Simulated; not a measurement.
**Rb2LiAlF6 (Fm-3m): N_F, q = −2**

One charge state (−2) of a substitutional impurity in Rb2LiAlF6 (Fm-3m), run in a cell of 40 host atoms with 1 F taken out and 1 N put in.

Main program and level: unnamed code; plane-wave PAW DFT, PBEsol; relaxation and single points of a defect supercell at fixed charge in a uniform background.

### 1. The structure

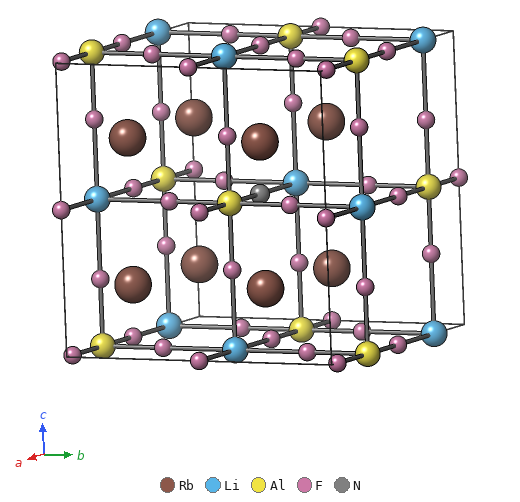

Start, viewed slightly off an axis; rubidium brown, lithium blue, aluminium yellow, fluorine pink, nitrogen grey. Some periodic images of atoms are drawn too.

The cell holds 40 atoms: 8 Rb, 4 Li, 4 Al, 23 F and 1 N. Cell: a = 8.068 Å, b = 8.068 Å, c = 8.068 Å, α = 90.0°, β = 90.0°, γ = 90.0°. It derives from Rb2LiAlF6 (space group Fm-3m). Nearest the centre at fractional (0.772, 0.500, 0.500): N28 at 0.00 Å, Al14 at 1.84 Å, Li12 at 2.20 Å, F33 at 2.60 Å, F38 at 2.60 Å, F22 at 2.60 Å, F30 at 2.60 Å, Rb7 at 2.86 Å. The cell carries charge −2.

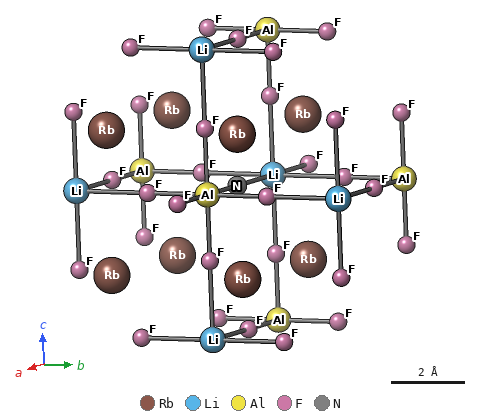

The atoms within 5 Å of the centre.

Known beforehand: the electronic dielectric constant, 2.22, and the static one, 10.83, computed on the host (DFPT, PBEsol).

The cell's shortest repeat is 8.1 Å.

### 2. Relaxing the atoms, PBEsol

Each atom starts 0.05 Å or so off its site in a random direction: a symmetric start keeps its symmetry, and would miss off-centre moves and Jahn–Teller distortions. Forces are taken at one point at (¼, ¼, ¼). The cell holds 2 electrons more than the neutral one, with a uniform background that keeps it neutral on the whole.

Contents of qm2.relax/input.yaml:

```yaml
crystal:
  lattice:
    - [8.06774247, 0.0, 0.0]
    - [0.0, 8.06774247, 0.0]
    - [0.0, 0.0, 8.06774247]
  atoms:
    - { symbol: Rb, position: [0.25, 0.25, 0.75] }
    - { symbol: Rb, position: [0.25, 0.75, 0.25] }
    - { symbol: Rb, position: [0.75, 0.25, 0.25] }
    - { symbol: Rb, position: [0.75, 0.75, 0.75] }
    - { symbol: Rb, position: [0.25, 0.25, 0.25] }
    - { symbol: Rb, position: [0.25, 0.75, 0.75] }
    - { symbol: Rb, position: [0.75, 0.25, 0.75] }
    - { symbol: Rb, position: [0.75, 0.75, 0.25] }
    - { symbol: Li, position: [0.0, 0.0, 0.5] }
    - { symbol: Li, position: [0.0, 0.5, 0.0] }
    - { symbol: Li, position: [0.5, 0.0, 0.0] }
    - { symbol: Li, position: [0.5, 0.5, 0.5] }
    - { symbol: Al, position: [0.0, 0.0, 0.0] }
    - { symbol: Al, position: [0.0, 0.5, 0.5] }
    - { symbol: Al, position: [0.5, 0.0, 0.5] }
    - { symbol: Al, position: [0.5, 0.5, 0.0] }
    - { symbol: F, position: [0.22791825, 0.0, 0.0] }
    - { symbol: F, position: [0.22791825, 0.5, 0.5] }
    - { symbol: F, position: [0.72791825, 0.0, 0.5] }
    - { symbol: F, position: [0.72791825, 0.5, 0.0] }
    - { symbol: F, position: [0.0, 0.0, 0.22791825] }
    - { symbol: F, position: [0.0, 0.5, 0.72791825] }
    - { symbol: F, position: [0.5, 0.0, 0.72791825] }
    - { symbol: F, position: [0.5, 0.5, 0.22791825] }
    - { symbol: F, position: [0.27208175, 0.0, 0.5] }
    - { symbol: F, position: [0.27208175, 0.5, 0.0] }
    - { symbol: F, position: [0.77208175, 0.0, 0.0] }
    - { symbol: "N", position: [0.77208175, 0.5, 0.5] }
    - { symbol: F, position: [0.0, 0.22791825, 0.0] }
    - { symbol: F, position: [0.0, 0.72791825, 0.5] }
    - { symbol: F, position: [0.5, 0.22791825, 0.5] }
    - { symbol: F, position: [0.5, 0.72791825, 0.0] }
    - { symbol: F, position: [0.0, 0.27208175, 0.5] }
    - { symbol: F, position: [0.0, 0.77208175, 0.0] }
    - { symbol: F, position: [0.5, 0.27208175, 0.0] }
    - { symbol: F, position: [0.5, 0.77208175, 0.5] }
    - { symbol: F, position: [0.0, 0.0, 0.77208175] }
    - { symbol: F, position: [0.0, 0.5, 0.27208175] }
    - { symbol: F, position: [0.5, 0.0, 0.27208175] }
    - { symbol: F, position: [0.5, 0.5, 0.77208175] }
  host:
    repeats: [1, 1, 1]
    atoms:
      - { symbol: Rb, position: [0.25, 0.25, 0.75] }
      - { symbol: Rb, position: [0.25, 0.75, 0.25] }
      # ... 38 more atoms of the perfect host
total_charge: -2
basis:
  ecutwfc: 420
  xc_grid: 2
hamiltonian:
  xc: pbesol
  pseudopotentials: { kind: paw, paw: { folder: soft_1 }, xc_functional: pbe }
kpoints:
  mp_grid: { grid: [1, 1, 1], shift: [0.25, 0.25, 0.25] }
scf:
  occupations: { method: fixed }
  max_iter: 80
output:
  forces: true
  charged_corrections:
    epsilon: 2.22
    static_epsilon: 10.83
    defect_position: [0.772082, 0.5, 0.5]
relax:
  f_tol: 0.01
  max_steps: 80
  random_displacement: { amplitude: 0.05, seed: 7215 }
checkpoint:
  write: "../qm2.relax.run"
  compress: false
  write_wavefunctions: true
  write_every: 100000
```

The run is started by

```bash
$ dft run input.yaml --threads 4 --pin off --max-ram 15073MiB --backend cpu --events-out ev --progress --plain --runs-dir out
```

Numbers of over 12 decimals in the logs are rounded to 6 here.

Log:

```text
[... repeated set-up lines and file paths are left out, and long positions are rounded to six places ...]
Engine: dft, aarch64-unknown-linux-gnu
Pseudopotentials: kind: paw
Pseudopotential: Rb, paw, valence charge 9, recommended cutoff 420 eV (normal), soft_1/Rb.paw
Pseudopotential: Li, paw, valence charge 3, recommended cutoff 420 eV (normal), soft_1/Li.paw
Pseudopotential: Al, paw, valence charge 3, recommended cutoff 420 eV (normal), soft_1/Al.paw
Pseudopotential: F, paw, valence charge 7, recommended cutoff 420 eV (normal), soft_1/F.paw
Pseudopotential: N, paw, valence charge 5, recommended cutoff 420 eV (normal), soft_1/N.paw
Functional definition: PBEsol
  exchange = pbesol_x
  correlation = pbesol_c
Crystal: 40 atoms, lattice volume = 525.117 Å³
Basis set: ecut = 420 eV, 10251 PW (Γ), exchange–correlation on 108×108×108 points (8 copies of the dense FFT grid, shifted against one another)
Bands: 172, of which v1, the nominal top of the filled ones, is band 132 counted from 1 (131 counted from 0)
Symmetry: 1 space group operations
k-points: 1
Non-local potential: Rb, projectors of the file, l = 0: 3, l = 1: 2, l = 2: 2
Non-local potential: Li, projectors of the file, l = 0: 3, l = 1: 2, l = 2: 1
Non-local potential: Al, projectors of the file, l = 0: 2, l = 1: 2, l = 2: 1
Non-local potential: F, projectors of the file, l = 0: 2, l = 1: 2, l = 2: 1
Non-local potential: N, projectors of the file, l = 0: 2, l = 1: 2, l = 2: 1
PAW form: soft (Blöchl's): semilocal exchange-correlation on the pseudo side does not see the compensation charge
PAW frozen core: Rb, regenerated for the run's functional, and the local potential with it (the file was generated under x = pbe(κ = 0.804, μ = 0.219515), c = pbe(β = 0.066725))
PAW frozen core: Al, regenerated for the run's functional, and the local potential with it (the file was generated under x = pbe(κ = 0.804, μ = 0.219515), c = pbe(β = 0.066725))
PAW frozen core: F, regenerated for the run's functional, and the local potential with it (the file was generated under x = pbe(κ = 0.804, μ = 0.219515), c = pbe(β = 0.066725))
PAW frozen core: N, regenerated for the run's functional, and the local potential with it (the file was generated under x = pbe(κ = 0.804, μ = 0.219515), c = pbe(β = 0.066725))
PAW one-centre angular grid: Rb, 110 points (default); XC on 64 Gauss nodes
PAW one-centre angular grid: Li, 110 points (default); XC on 64 Gauss nodes
PAW one-centre angular grid: Al, 110 points (default); XC on 64 Gauss nodes
PAW one-centre angular grid: F, 110 points (default); XC on 64 Gauss nodes
PAW one-centre angular grid: N, 110 points (default); XC on 64 Gauss nodes
Initial density: superposition of atomic densities (chi_scale 0.1, normalization cell, long waves kept (reshape's long-wave potential 0.16 eV rms))
Initial wavefunctions: pseudopotential atomic-orbital guess
Functional: x = pbesol(κ = 0.804, μ = 0.123457), c = pbesol(β = 0.046)
SCF iter   1: F=—  HF=-47515.079765 eV  |F-HF|=—  |Δ(HF+E_count)|=         —  Δρ=1.42e-1  dr2=1.29e2  ethr=3.10e-3  ⟨swp⟩=6.0  Hψ=565  notcnv=0  defer=38
preconditioner: auto → Resta (q_TF=auto, 2.433 Å⁻¹)  ε∞=3.6  [insulator: Δε(μ)=5.515 eV  Ē_g=15.658 eV  n_scr=122 (ndim 8)  ℏωp=25.1 eV  f_vac=0.000  ε∞_Penn≈3.6]
SCF iter   2: F=—  HF=-47479.784076 eV  |F-HF|=—  |Δ(HF+E_count)|=    3.53e1  Δρ=5.05e-2  dr2=1.65e1  ethr=3.10e-3  ⟨swp⟩=4.0  Hψ=373  notcnv=0  defer=35
SCF iter   3: F=—  HF=-47475.401176 eV  |F-HF|=—  |Δ(HF+E_count)|=    4.38e0  Δρ=2.02e-2  dr2=5.55e0  ethr=3.10e-3  ⟨swp⟩=4.0  Hψ=372  notcnv=0  defer=37
SCF iter   4: F=—  HF=-47473.237953 eV  |F-HF|=—  |Δ(HF+E_count)|=    2.16e0  Δρ=7.62e-3  dr2=3.45e-1  ethr=2.10e-3  ⟨swp⟩=4.0  Hψ=286  notcnv=0  defer=38
SCF iter   5: F=—  HF=-47473.340297 eV  |F-HF|=—  |Δ(HF+E_count)|=   1.02e-1  Δρ=1.00e-2  dr2=7.72e-1  ethr=1.31e-4  ⟨swp⟩=3.0  Hψ=272  notcnv=0  defer=38
SCF iter   6: F=—  HF=-47473.207283 eV  |F-HF|=—  |Δ(HF+E_count)|=   1.33e-1  Δρ=1.47e-3  dr2=1.10e-2  ethr=1.31e-4  ⟨swp⟩=2.0  Hψ=252  notcnv=0  defer=38
SCF iter   7: F=—  HF=-47473.206275 eV  |F-HF|=—  |Δ(HF+E_count)|=   1.01e-3  Δρ=6.39e-4  dr2=2.79e-3  ethr=4.15e-6  ⟨swp⟩=3.0  Hψ=242  notcnv=0  defer=38
SCF iter   8: F=—  HF=-47473.206153 eV  |F-HF|=—  |Δ(HF+E_count)|=   1.23e-4  Δρ=4.55e-4  dr2=9.80e-4  ethr=1.06e-6  ⟨swp⟩=3.0  Hψ=255  notcnv=0  defer=38
SCF iter   9: F=—  HF=-47473.205055 eV  |F-HF|=—  |Δ(HF+E_count)|=   1.10e-3  Δρ=1.20e-4  dr2=9.86e-5  ethr=3.71e-7  ⟨swp⟩=2.0  Hψ=272  notcnv=0  defer=38
SCF iter  10: F=—  HF=-47473.205047 eV  |F-HF|=—  |Δ(HF+E_count)|=   7.77e-6  Δρ=3.83e-5  dr2=5.08e-6  ethr=3.73e-8  ⟨swp⟩=2.0  Hψ=268  notcnv=0  defer=38
SCF iter  11: F=-47473.205046 eV  HF=-47473.205047 eV  |F-HF|=2.62e-7  |Δ(HF+E_count)|=   6.60e-7  Δρ=1.32e-5  dr2=5.97e-7  ethr=9.47e-10  ⟨swp⟩=5.0  Hψ=507  notcnv=0
SCF 1 converged in 11 iterations: F = -47473.205046 eV  dr2 = 5.97e-7
  greatest PAW one-centre occupation: 0.999 electrons in one spin orbital (limit 2), on the Li atom at site 11 (counted from 0), in its partial waves of l = 0
relax step   1: F+E_penalty+E_count = -47473.20504628 eV  Δ(F+E_penalty+E_count) = +0.000e0 eV  max|allowed force component| = 4.522e0 eV/Å  Δτ_max = 0.0000 Å  (11 SCF iters, dr2 threshold 2.50e-6 eV, accepted)
[... the SCF cycles and remarks between the steps are left out from here to the last step ...]
relax step   2: F+E_penalty+E_count = -47475.18285130 eV  Δ(F+E_penalty+E_count) = -1.978e0 eV  max|allowed force component| = 2.744e0 eV/Å  Δτ_max = 0.1974 Å  (7 SCF iters, dr2 threshold 1.00e-4 eV, accepted)
relax step   3: F+E_penalty+E_count = -47475.67114076 eV  Δ(F+E_penalty+E_count) = -4.883e-1 eV  max|allowed force component| = 1.055e0 eV/Å  Δτ_max = 0.1594 Å  (6 SCF iters, dr2 threshold 1.00e-4 eV, accepted)
relax step   4: F+E_penalty+E_count = -47475.82024689 eV  Δ(F+E_penalty+E_count) = -1.491e-1 eV  max|allowed force component| = 9.993e-1 eV/Å  Δτ_max = 0.1100 Å  (6 SCF iters, dr2 threshold 1.00e-4 eV, accepted)
relax step   5: F+E_penalty+E_count = -47475.84612581 eV  Δ(F+E_penalty+E_count) = -2.588e-2 eV  max|allowed force component| = 9.256e-1 eV/Å  Δτ_max = 0.1347 Å  (6 SCF iters, dr2 threshold 1.00e-4 eV, accepted)
relax step   6: F+E_penalty+E_count = -47475.89707407 eV  Δ(F+E_penalty+E_count) = -5.095e-2 eV  max|allowed force component| = 3.080e-1 eV/Å  Δτ_max = 0.0864 Å  (6 SCF iters, dr2 threshold 1.00e-4 eV, accepted)
[...]
SCF iter   4: F=—  HF=-47475.902567 eV  |F-HF|=—  |Δ(HF+E_count)|=   1.36e-6  Δρ=1.49e-5  dr2=1.20e-6  ethr=3.71e-9  ⟨swp⟩=2.0  Hψ=233  notcnv=0  defer=37
SCF iter   5: F=—  HF=-47475.902568 eV  |F-HF|=—  |Δ(HF+E_count)|=   2.60e-7  Δρ=6.42e-6  dr2=1.88e-7  ethr=4.56e-10  ⟨swp⟩=2.0  Hψ=268  notcnv=0  defer=37
SCF iter   6: F=-47475.902568 eV  HF=-47475.902568 eV  |F-HF|=4.60e-9  |Δ(HF+E_count)|=   2.44e-8  Δρ=2.85e-6  dr2=3.06e-8  ethr=3.79e-11  ⟨swp⟩=4.0  Hψ=498  notcnv=0
SCF 10 converged in 6 iterations: F = -47475.902568 eV  dr2 = 3.06e-8
relax step  10: F+E_penalty+E_count = -47475.90256760 eV  Δ(F+E_penalty+E_count) = -1.579e-4 eV  max|allowed force component| = 6.474e-3 eV/Å  Δτ_max = 0.0092 Å  (6 SCF iters, accepted)
NSCF: frozen V_eff on 1 k-points
the band table was solved once a step of the walk had ended and its energy, with any forces and stress, was formed, with the checks that follow a solve (864 applications of the Hamiltonian). They found nothing against the state; [...]
SCF converged after 6 iterations
Free energy (F): -47475.902568 eV
Harris-Foulkes:  -47475.902568 eV  (|F-HF|=4.60e-9)
Internal energy: -47475.902568 eV  (E = F + TS)
E sigma→0 (E₀):  -47475.902568 eV
Fermi energy:    7.924335 eV
--- Per-component energies (eV) ---
  E_band       = -1433.407645
  E_kinetic    = 6346.637275
  E_local      = -17677.030832  (includes V_loc(G=0)·N_el)
  E_nonlocal   = 3527.535906
  E_hartree    = 6024.985387
  E_xc         = -3012.628658
  E_vxc        = -3574.013045  (∫ρ·V_xc dr)
  E_paw        = -27189.127127  (= ΣΔE_a)
  E_vpaw       = -2106.523043  (= ΣTr[D̂ρ^β])
  E_aug_tail   = 0.018006  (compensation charges beyond the density's cutoff)
  E_ewald      = -15498.362730
  E_core_change = 2.070206  (= ΣΔE_core)
  E_smearing   = -0.000000  (= −TS)
  E_closure    = 0.000000  (closes the sum)
  E_deformation_potential = -29.315109  (in the stress; not in F)
  Σ components = -47475.902568   (vs F -47475.902568, Δ=0.00e0)
--- Forces (eV/Å), atoms counted from 1 ---
  atom   1  Rb     0.00023862     0.00005614    -0.00125748
  atom   2  Rb    -0.00015536    -0.00076510     0.00180066
  atom   3  Rb    -0.00151124     0.00027197    -0.00050636
  atom   4  Rb    -0.00139808    -0.00018174    -0.00035440
  atom   5  Rb    -0.00001494     0.00064498     0.00129247
  atom   6  Rb    -0.00041335     0.00018149    -0.00209586
  atom   7  Rb    -0.00087430     0.00073543     0.00011522
  atom   8  Rb    -0.00124604    -0.00060472    -0.00045503
  atom   9  Li    -0.00381146     0.00192364    -0.00205124
  atom  10  Li     0.00165905     0.00200206     0.00008888
  atom  11  Li     0.00220050    -0.00250515    -0.00248515
  atom  12  Li    -0.00467752    -0.00035776     0.00152419
  atom  13  Al     0.00514359     0.00160945    -0.00160437
  atom  14  Al     0.00031757     0.00573537     0.00436509
  atom  15  Al    -0.00170347    -0.00211560    -0.00485988
  atom  16  Al    -0.00209006    -0.00123781    -0.00162368
  atom  17  F     -0.00171636    -0.00026908     0.00002443
  atom  18  F      0.00647839    -0.00168587    -0.00206344
  atom  19  F      0.00089043    -0.00025742     0.00043008
  atom  20  F     -0.00043553    -0.00010826     0.00017462
  atom  21  F     -0.00131544    -0.00048474     0.00241155
  atom  22  F      0.00042536    -0.00064748    -0.00382013
  atom  23  F      0.00016741     0.00026708     0.00066503
  atom  24  F      0.00135970    -0.00004071    -0.00390433
  atom  25  F      0.00120667    -0.00008920     0.00189973
  atom  26  F     -0.00152030     0.00066113     0.00109474
  atom  27  F     -0.00306795    -0.00023428     0.00168873
  atom  28  N     -0.00253382    -0.00212760    -0.00202850
  atom  29  F     -0.00022520     0.00090041     0.00022468
  atom  30  F      0.00304675    -0.00491743     0.00057539
  atom  31  F     -0.00019141    -0.00126183     0.00080419
  atom  32  F      0.00008676     0.00238841     0.00033158
  atom  33  F      0.00213565     0.00170543     0.00035740
  atom  34  F     -0.00074942    -0.00148356    -0.00026484
  atom  35  F     -0.00024660     0.00059860     0.00091188
  atom  36  F      0.00122271     0.00295994     0.00158282
  atom  37  F     -0.00074114    -0.00113156    -0.00007549
  atom  38  F      0.00156484    -0.00103949     0.00192824
  atom  39  F      0.00094087     0.00094480     0.00202751
  atom  40  F      0.00173731     0.00004100     0.00305713
  max |Σ_I F_I| component: 1.83e-4 eV/Å
--- Charged-cell corrections in eV (Makov–Payne, q = -2.000 e, ε = 10.830) ---
  F (periodic)     = -47475.902568  (uncorrected; the corrections below are reported, never added to it)
  E_corr1          = +0.935204  (monopole, q²α_M/2εL)
  F Makov-Payne    = -47474.967364  (F + E_corr1; no measured alignment; for a localised charge, not one spread in a band: unchecked)
  no potential alignment in this run, which stands beside a crystal: run the host's input off dft write-host-input, and read the two finished runs by dft place-levels (neither reads a slab, a wire or a sheet, whose cell leaves a vacuum)
--- Band table (eV) ---
  k-point 0: bands = ["-39.4314", "-38.7440", "-38.7390", "-37.2246", [... 164 left out ...] "15.6035", "15.6471", "15.6933", "15.7789"]
--- Relaxed structure (10 steps of the walk, 10 accepted, 0 SCFs on fresh bases) ---
  F+E_penalty+E_count = -47475.90256760 eV   max|allowed force component| = 6.474e-3 eV/Å
  atoms:
    - { symbol: Rb, position: [0.247194, 0.252121, 0.747786] }
    - { symbol: Rb, position: [0.248647, 0.747218, 0.252378] }
    - { symbol: Rb, position: [0.754116, 0.259661, 0.260701] }
    - { symbol: Rb, position: [0.752827, 0.740605, 0.741340] }
    - { symbol: Rb, position: [0.247419, 0.252306, 0.253019] }
    - { symbol: Rb, position: [0.248134, 0.747378, 0.748453] }
    - { symbol: Rb, position: [0.753413, 0.258772, 0.740654] }
    - { symbol: Rb, position: [0.751602, 0.740413, 0.259359] }
    - { symbol: Li, position: [0.013969, -0.000218, 0.499547] }
    - { symbol: Li, position: [0.012880, 0.499353, 0.000276] }
    - { symbol: Li, position: [0.516761, 0.005025, 0.001350] }
    - { symbol: Li, position: [0.541070, 0.498799, 0.502475] }
    - { symbol: Al, position: [-0.002921, -0.000212, 0.000700] }
    - { symbol: Al, position: [-0.018317, 0.501069, 0.500118] }
    - { symbol: Al, position: [0.495649, 0.000189, 0.500440] }
    - { symbol: Al, position: [0.495878, 0.498805, 0.000229] }
    - { symbol: F, position: [0.225764, -2.1624502806552106e-5, 0.000694] }
    - { symbol: F, position: [0.209111, 0.499734, 0.500600] }
    - { symbol: F, position: [0.719801, -0.000200, 0.500249] }
    - { symbol: F, position: [0.720139, 0.498605, 8.222704159975196e-5] }
    - { symbol: F, position: [-0.000262, -0.000503, 0.226500] }
    - { symbol: F, position: [0.018184, 0.500371, 0.754449] }
    - { symbol: F, position: [0.495906, 0.000458, 0.730277] }
    - { symbol: F, position: [0.488119, 0.498411, 0.222995] }
    - { symbol: F, position: [0.268278, -1.884318324221427e-5, 0.500155] }
    - { symbol: F, position: [0.268511, 0.498497, 0.000232] }
    - { symbol: F, position: [0.769276, 0.000219, 0.000709] }
    - { symbol: N, position: [0.765056, 0.500242, 0.500707] }
    - { symbol: F, position: [-0.000311, 0.225648, 0.000591] }
    - { symbol: F, position: [0.018448, 0.753147, 0.500222] }
    - { symbol: F, position: [0.487962, 0.223094, 0.500365] }
    - { symbol: F, position: [0.496067, 0.728197, 0.000236] }
    - { symbol: F, position: [0.017877, 0.245712, 0.500155] }
    - { symbol: F, position: [-0.000439, 0.774041, 0.000801] }
    - { symbol: F, position: [0.496329, 0.268355, 0.000130] }
    - { symbol: F, position: [0.487618, 0.777379, 0.500467] }
    - { symbol: F, position: [-0.000286, -0.000295, 0.774922] }
    - { symbol: F, position: [0.018073, 0.500324, 0.247095] }
    - { symbol: F, position: [0.495975, 0.000372, 0.270279] }
    - { symbol: F, position: [0.487864, 0.498543, 0.777250] }
```

Elapsed: 41 s, on 4 threads of Arm Neoverse V1, shared host; peak memory 0.83 GiB; 2.5 min of CPU time.

(Continued in part 2 of 2.)

[Logs are printed without paths, hosts, clocks, repeated set-up lines and the standing remarks that a program may print on its own settings, such as how far it seeks lower states.]

[Hosts, paths, dates, database ids (printed as entryN), source tags and the programs' standing remarks are cut or masked in the printed files.]

[A defect's name tells the site on which it was built; relaxed atoms can leave that site.]

[For some hosts the program warned that the k-mesh of the response run may be too coarse for force constants and the static dielectric constant; such warnings are not shown here.]
